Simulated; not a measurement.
# Atomic motion in the optical modes of MoS₂

MoS₂, trigonal, space group R3m (No. 160), with a = 3.127 Å and c = 17.969 Å. Drawn are three of the zone-centre modes. The arrows give direction and relative size of each atom's displacement. Modes computed with LDA by linear response.

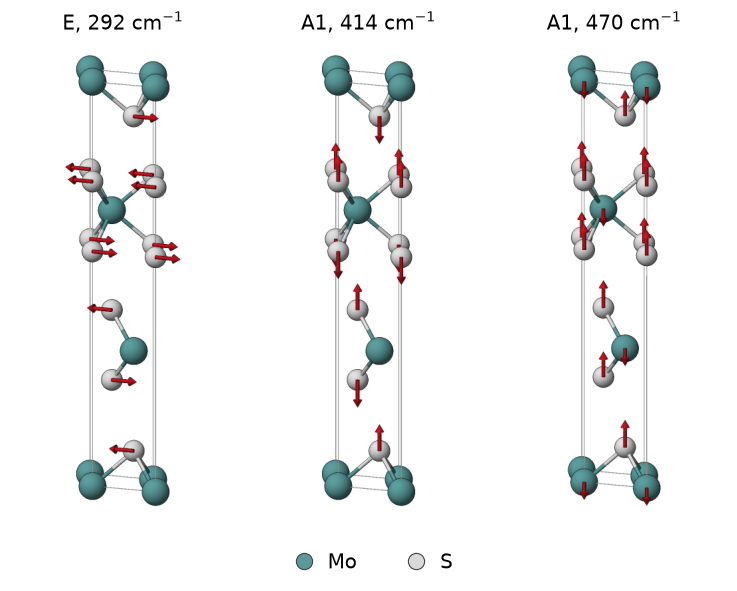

- The E mode at 292 cm⁻¹ is twofold, so the motion can also point elsewhere; in it the Mo atom stays at rest and the S atoms move.
- The A1 mode at 414 cm⁻¹: the Mo atom stays at rest and the S atoms move. It is seen in Raman scattering.
- The A1 mode at 470 cm⁻¹: S has 60 % of the kinetic energy. It absorbs infrared light.
- The electric field that a polar vibration sets up near the zone centre splits off a longitudinal mode at a higher frequency, which isn't drawn here.

The run (DFPT phonons and Raman tensors, LDA, MoS2, 3 atoms, k-mesh 9×9×9, cutoff 1088.5 eV) took 11 min on 8 threads of Arm Neoverse V1, shared host.
